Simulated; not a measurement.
# SiO₂: the dielectric function

SiO₂, trigonal, space group P3₂21 (No. 154), a = 4.916 Å and c = 5.408 Å. The run used PBE, for independent particles, on a mesh of 6 × 6 × 4 k-points, with Gaussian lines of 0.17 eV full width.

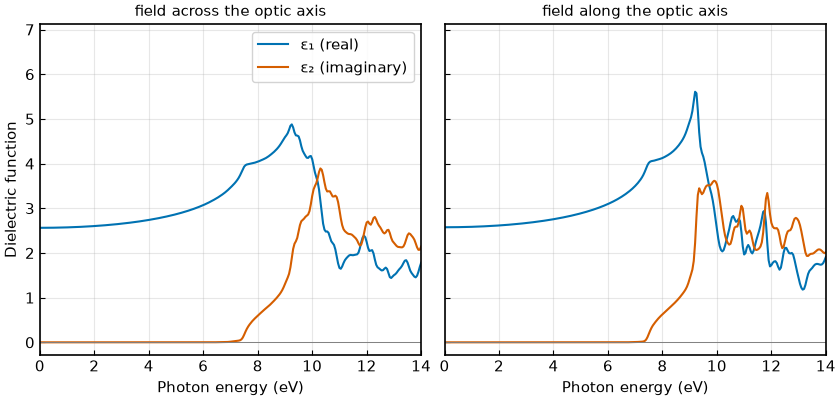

The curve of ε₁ starts from ε∞ = 2.56 with the field across the optic axis, which gives a refractive index of 1.60 for light well below the gap. ε₂ is largest at 10.3 eV, where it reaches 3.89, with further clear peaks at 12.3 and 13.6 eV. This ε₁ stays positive throughout the range shown. With the field along the optic axis, ε₁ starts from 2.58 (an index of 1.61). ε₂ is largest at 9.9 eV, where it reaches 3.62, with further clear peaks at 10.9, 11.8 and 12.9 eV. This ε₁ stays positive throughout the range shown. The smallest vertical gap on the mesh is 6.30 eV, yet ε₂ stays very small up to about 7.4 eV: the transitions in between are weak.

Small bumps, above all near the onset, can be left over from the k-mesh. The attraction between electron and hole is left out; with a gap this wide it binds excitons that shape the first part of a measured spectrum. Local fields are left out too. The smallest gap of all, 5.99 eV on the mesh, is indirect; the weak absorption that sets in there needs phonons and is missing here. PBE as a rule gives too small gaps, so direct absorption probably starts at a higher energy in the real crystal.

Unless a measurement is named, the values are calculated.

Measured cost: 46 s on 4 threads of Arm Neoverse V1, shared host (SCF and optical response, PBE, SiO2, 9 atoms, k-mesh 6×6×5, cutoff 420 eV, dense mesh 6×6×4).
